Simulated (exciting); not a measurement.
# X-ray absorption near the O K edge of SnO, electron and core hole interacting

SnO, orthorhombic, space group Pmn2₁ (No. 31), with a = 3.355 Å, b = 5.674 Å and c = 4.222 Å. The absorbing O atom has three Sn at 2.15 Å as nearest neighbours. The O K edge comes from the Bethe–Salpeter equation on LDA bands in exciting, an all-electron program, with 29 empty bands on 4 × 3 × 4 k-points and a Lorentzian half width of 0.45 eV. One curve leaves out the interaction between the excited electron and the core hole.

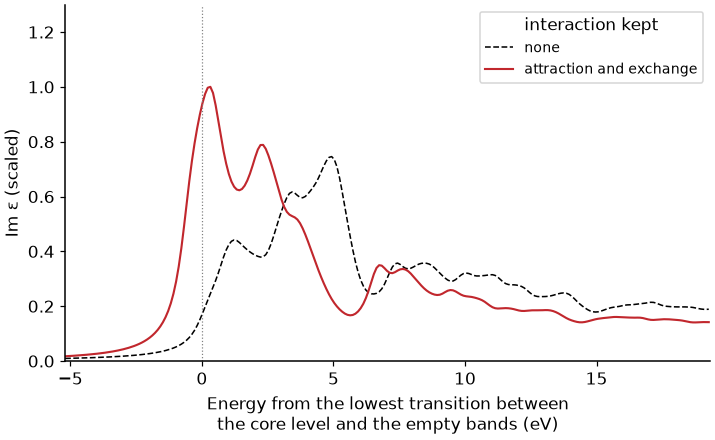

In the range drawn the curve without any interaction is highest at 4.9 eV, the one with the full interaction at 0.3 eV. Of the absorption drawn, the part below 3 eV rises from 20 to 46 %: the attraction between the electron and the hole moves weight down. The first bright line lies 0.5 eV below the plot's zero: there the electron is bound to the core hole, though the broadening merges the line with its neighbours. On 48 k-points such energies aren't converged. Leaving out the exchange part of the interaction changes the curve by at most 8 % of its height. Small wiggles at higher energy come partly from the coarse mesh. The computed onset is no measured edge energy, so only energy differences are shown. The structure is taken as given: this run doesn't tell whether it is the form that the compound takes at room conditions.

Wall times in the study that this comes from, which may hold more runs than are used here (exciting, LDA, LAPW, SnO, 4 atoms), on shared hosts:

| run | k-mesh | empty bands | hardware | runs | wall time |
| --- | --- | --- | --- | --- | --- |
| SCF | 5×3×4 | – | 2 MPI ranks of Arm Neoverse V1 | 2 | 2 to 2.1 min each |
| core-level BSE | 4×3×4 | 29 | 2 MPI ranks of Arm Neoverse V1 | 1 | 31 min |
| independent-particle core spectrum, from stored matrix elements | 4×3×4 | 29 | 2 threads of Arm Neoverse V1 | 1 | 1.5 s |
| core-level BSE without exchange, from stored matrix elements | 4×3×4 | 29 | 2 threads of Arm Neoverse V1 | 1 | 21 s |

Each time is that of one step. Some steps read the files of earlier runs, which need not all be listed here.
